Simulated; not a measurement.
# CaH2O2 (model structure): what the settings do to the optical spectrum, part 2 of 2

Aim: to see which settings the spectrum of CaH2O2 (model structure) depends on, and what each costs. The structure is a model built here, which may or may not match a known phase.

DFT, PBE, plane-wave PAW, default files, scalar-relativistic, independent-particle optical response without local fields.

So far. Step 4 (Functional PBEsol): The static polarisability goes from 0.684 to 0.699 Å, the least direct gap goes from 3.72 to 3.77 eV, the onset goes from 3.73 to 3.78 eV and the strongest peak stays at 10.3 eV, at about the same cost. Step 5 (Line width, 0.03 eV): The static polarisability stays at 0.684 Å, the least direct gap stays at 3.72 eV, the onset goes from 3.73 to 3.72 eV and the strongest peak goes from 10.3 to 10.7 eV, at about the same cost.

## (7) Sum at the mesh points, 12×12×1

How good is the plain sum over mesh points?

Contents of input.yaml:

```yaml
crystal:
  lattice:
    - [3.6306187688, -0.0066456297, 0.0]
    - [1.8215952507, 3.1405775824, 0.0]
    - [0.0, 0.0, 19.2]
  atoms:
    - { symbol: Ca, position: [0.2963369634, 0.3618172486, 0.5] }
    - { symbol: O, position: [-0.0369769352, 0.0285065926, 0.559017004] }
    - { symbol: O, position: [0.6296476194, 0.6951311472, 0.440982996] }
    - { symbol: H, position: [0.9630198058, 0.0284861354, 0.6093674806] }
    - { symbol: H, position: [0.6296680766, 0.6951344062, 0.3906325194] }
kpoints:
  mp_grid: { grid: [8, 8, 1] }
scf:
  occupations: { method: fixed }
hamiltonian:
  xc: pbe
  pseudopotentials: { kind: paw }
output:
  optics:
    e_range: [0, 20]
    de: 0.05
    sigma: 0.15
    nscf_kmesh: { grid: [12, 12, 1] }
    kdotp_interpolation: "off"
    bands: { spectra_wanted_up_to: 20 }
```

On the command line:

```
$ dft run input.yaml --threads 4 --pin off --max-ram 8192MiB --backend cpu --events-out ev --progress --plain --runs-dir out
```

Numbers of over 12 decimals in the logs are rounded to 6 here.

What it wrote:

```text
[...]
Crystal: 5 atoms, lattice volume = 219.155 Å³
Basis set: ecut = 420 eV, 4205 PW (Γ)
Bands: 17, of which v1, the nominal top of the filled ones, is band 12 counted from 1 (11 counted from 0)
[...]
k-points: 21 of 64
[...]
SCF 1 converged in 9 iterations: F = -2987.861481 eV  dr2 = 2.63e-12
[...]
SCF converged after 9 iterations
Free energy (F): -2987.861481 eV
[...]
Fermi energy:    -3.022806 eV
[...]
(head of the table of spectra)
# eps_inf(xx yy zz) = 1.447765 1.447749 1.430249
# eps_inf_bands = all
# eps_inf_summed_bands(xx yy zz) = 1.430276 1.430261 1.416117
# eps_inf_completed(xx yy zz) = 1.447765 1.447749 1.430249
# k_sum = mesh_points (output.optics.kdotp_interpolation: off)
# eps_inf_relative_error = 0.0020
# f_sum_n_eff(xx yy zz) = 14.102263 14.102214 15.466807 of n_electrons = 24.000000
# f_sum_n_eff_momentum_only(xx yy zz) = 13.431032 13.431003 14.808479
# n_bands = 79
# n_bands_set_by = photon_energy
# valid_up_to_ev = 24.875659
# evaluated_top_ev = 68.050000
# all_electron_strengths = true
# band_completion = completed
# lanczos_steps = 6
# wanted_up_to_ev = 20.000000
```

Elapsed: 7.7 s, on 4 threads of Intel Xeon 6975P-C (Granite Rapids), shared host; peak memory 0.85 GiB; 28 s of CPU time.

Read-outs, printed or worked out from the files:

```
bands summed           : 79
spectra valid up to    : 24.88 eV
electrons in the f-sum : 14.10
```

The sum runs over mesh points 0.17 Å⁻¹ apart with no interpolation, so peaks are partly noise of the mesh and static values carry its error.

The absorbance of the free sheet has structure finer than the step of the table below, so its rows give means over 1 eV, whole bins alone (the curve runs from 0 to 20 eV). Peaks (eV: height): base run 8.0: 5.23, 10.3: 9.71, 11.8: 4.82, 14.3: 5.12; sum at the mesh points, 12×12×1 7.4: 5.11, 10.3: 10.2, 13.2: 4.24, 14.2: 5.47, 17.8: 3.66, 18.9: 4.09.

The runs together. The absorbance of the free sheet by photon energy; means over each step:

```csv
photon energy (eV),base run (%),"sum at the mesh points, 12×12×1 (%)"
2,0,0
3,8.3e-4,0.00128
4,0.602,0.600
5,0.769,0.781
6,0.904,0.895
7,3.17,3.18
8,4.66,4.65
9,3.83,3.80
10,7.21,7.25
11,5.91,5.92
12,3.76,3.77
13,3.31,3.30
14,4.18,4.19
15,3.20,3.15
16,2.89,2.88
17,2.74,2.70
18,3.11,3.24
19,3.53,3.50
```

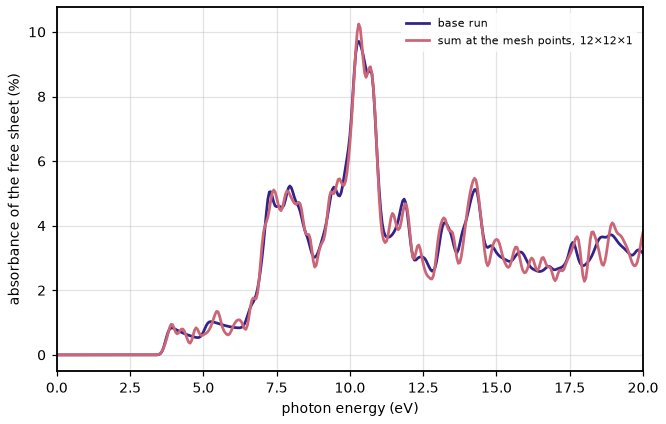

Absorbance of the free sheet, plotted against photon energy.

The static polarisability stays at 0.684 Å and the least direct gap stays at 3.72 eV, in 53 % of the base run's time.

## (8) Open boundary along the normal

Images of the sheet along the normal can still act on each other, so their distance or their coupling is changed.

Edit input.yaml of step 7 so:

```diff
@@ -11,2 +11,3 @@
     - { symbol: H, position: [0.6296680766, 0.6951344062, 0.3906325194] }
+  periodic: [true, true, false]
 kpoints:
@@ -24,3 +25,2 @@
     nscf_kmesh: { grid: [12, 12, 1] }
-    kdotp_interpolation: "off"
     bands: { spectra_wanted_up_to: 20 }
```

What it wrote:

```text
[...]
Crystal: 5 atoms, lattice volume = 367.535 Å³
Basis set: ecut = 420 eV, 7091 PW (Γ)
Bands: 17, of which v1, the nominal top of the filled ones, is band 12 counted from 1 (11 counted from 0)
[...]
k-points: 21 of 64
[...]
SCF 1 converged in 9 iterations: F = -2987.861360 eV  dr2 = 6.59e-12
[...]
SCF converged after 9 iterations
Free energy (F): -2987.861360 eV
[...]
Fermi energy:    -4.922873 eV
[...]
(head of the table of spectra)
# eps_inf(xx yy zz) = 1.267025 1.267016 1.256517
# eps_inf_bands = all
# eps_inf_summed_bands(xx yy zz) = 1.256597 1.256586 1.248140
# eps_inf_completed(xx yy zz) = 1.267025 1.267016 1.256517
# k_sum = mesh_cells
# eps2_relative_error = 0.0008
# eps_inf_relative_error = 0.0066
# f_sum_n_eff(xx yy zz) = 14.109953 14.109933 15.467316 of n_electrons = 24.000000
# f_sum_n_eff_momentum_only(xx yy zz) = 13.436842 13.436549 14.817823
# n_bands = 113
# n_bands_set_by = photon_energy
# valid_up_to_ev = 25.192848
# evaluated_top_ev = 68.650000
# all_electron_strengths = true
# band_completion = completed
# lanczos_steps = 5
# wanted_up_to_ev = 20.000000
# change_inside_cells = 0.0002 (estimated)
```

Run time: 30 s. Hardware: 4 threads; peak memory 2 GiB.

This step gave:

```
static polarisability along x                         : 0.6842 Å
onset (0.5 % absorbance, or the direct gap if higher) : 3.730 eV
strongest absorbance peak                             : 10.37 eV
peak absorbance                                       : 9.737 %
least direct gap on the mesh                          : 3.719 eV
bands summed                                          : 113
spectra valid up to                                   : 25.19 eV
electrons in the f-sum                                : 14.11
```

The absorbance of the free sheet has structure finer than the step of the table below, so its rows give means over 1 eV, whole bins alone (the curve runs from 0 to 20 eV). Peaks (eV: height): base run 8.0: 5.23, 10.3: 9.71, 11.8: 4.82, 14.3: 5.12; open boundary along the normal 8.0: 5.50, 10.3: 9.72, 14.2: 5.05, 19.1: 3.78.

The runs together. Absorbance of the free sheet against photon energy; means over each step:

```csv
photon energy (eV),base run (%),open boundary along the normal (%)
3,8.3e-4,7.6e-4
4,0.602,0.607
5,0.769,0.738
6,0.904,1.04
7,3.17,3.02
8,4.66,4.86
9,3.83,3.48
10,7.21,7.35
11,5.91,5.98
12,3.76,3.71
13,3.31,3.11
14,4.18,4.41
15,3.20,3.18
16,2.89,2.91
17,2.74,2.77
18,3.11,3.02
19,3.53,3.61
```

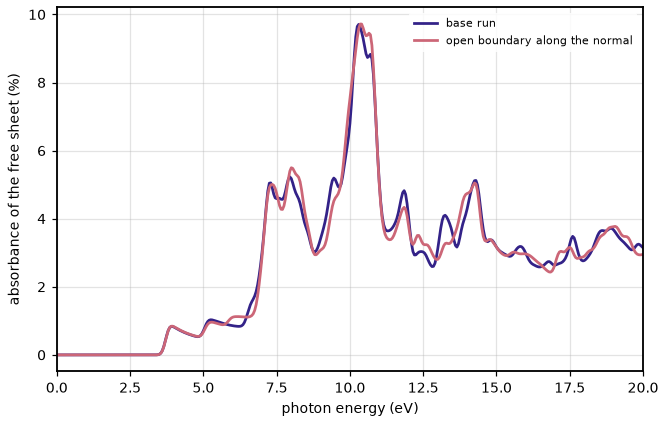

Absorbance of the free sheet against photon energy.

The static polarisability stays at 0.684 Å, the least direct gap stays at 3.72 eV, the onset stays at 3.73 eV and the strongest peak goes from 10.3 to 10.4 eV, at 2.0 times the base run's time.

## (9) Cost and result

Missteps, static runs and runs along another axis are left out of this table.

Times are for 4 threads of Intel Xeon 6975P-C (Granite Rapids), shared host. Results by setting:

```csv
no.,run,static polarisability along x (Å),least direct gap on the mesh (eV),time,memory (GiB)
1,spectrum,0.6842,3.715,15 s,1.3
2,functional PBEsol,0.6988,3.770,13 s,1.2
3,"line width, 0.03 eV",0.6841,3.715,14 s,1.2
4,"sum at the mesh points, 12×12×1 (k not converged)",0.6841,3.715,7.7 s,0.85
5,open boundary along the normal,0.6842,3.719,30 s,2.0
```

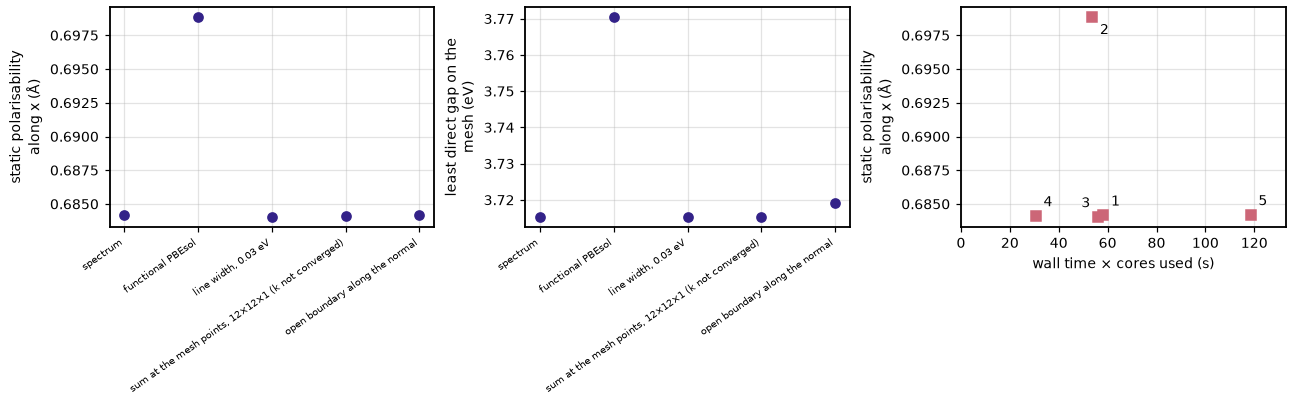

The series as plots; the last panel sets the first result against cost, with the runs numbered as in the table.

## (10) Summary of results

```yaml
static_polarisability_along_x: 0.684 Å
onset_0p5_absorbance_or_the_direct_gap_if_higher: 3.73 eV
strongest_absorbance_peak: 10.3 eV
peak_absorbance: 9.71 %
```

In words: The static polarisability, missteps apart, moves most in “functional PBEsol” (+2 %). It changes by under 1 % in “line width, 0.03 eV”, “sum at the mesh points, 12×12×1” and “open boundary along the normal”. In the base run the highest peak of the absorbance is 9.7 % of normally incident light, at 10.30 eV (E ∥ x, up to 20 eV). Across the runs of step 9 the static polarisability along x runs from 0.684 Å (line width, 0.03 eV) to 0.699 Å (functional PBEsol), while the wall time spans a factor of 3.9. Excitons and phonon-assisted transitions are missing, and so are local fields; PBE gaps are as a rule too small, which pulls the onset down and the polarisability up. In the base run ε includes the program's bounded estimate of what the bands above those summed add. In the base run the cell is 19.2 Å high, and the in-plane polarisability is (ε − 1) times that height over 4π; a run in another cell uses its own height.

[Logs are printed without paths, hosts, clocks, repeated set-up lines and the standing remarks that a program may print on its own settings, such as how far it seeks lower states.]

[Hosts, paths, dates, database ids (printed as entryN), source tags and the programs' standing remarks are cut or masked in the printed files.]
